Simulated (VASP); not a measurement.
# Band structure of YSb

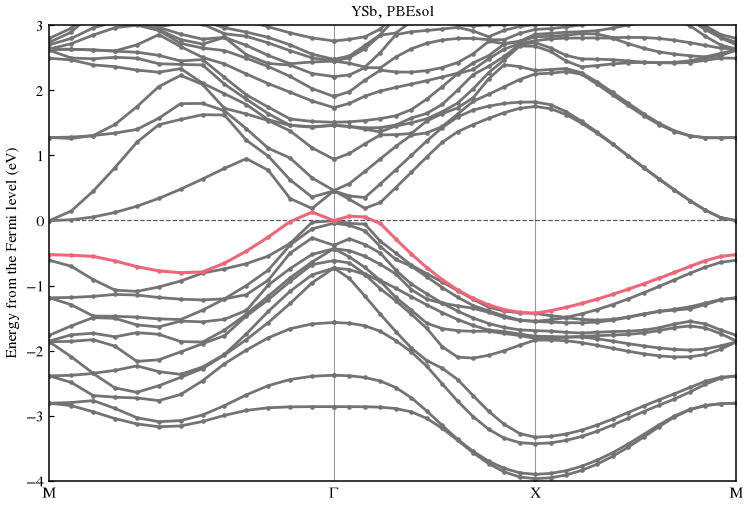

A slab with the composition YSb, 9.3 Å thick, with a = 4.377 Å in the plane. The plot shows bands calculated in VASP with the PBEsol functional (a plane-wave cutoff of 300 eV and 6 × 6 × 1 k-points). Dots are the computed points. Zero is the Fermi level.

There is no gap: one band passes through the Fermi level on the path. It runs from −1.43 eV at X to 0.13 eV between Γ and M (about 8 % of the way from Γ). Spin–orbit coupling is left out.

Run time: 93 s on 2 MPI ranks of Intel Xeon 6975P-C (Granite Rapids), shared host (VASP, SCF, bands and DOS, PBEsol, YSb, 8 atoms, k-mesh 6×6×1, cutoff 300 eV).
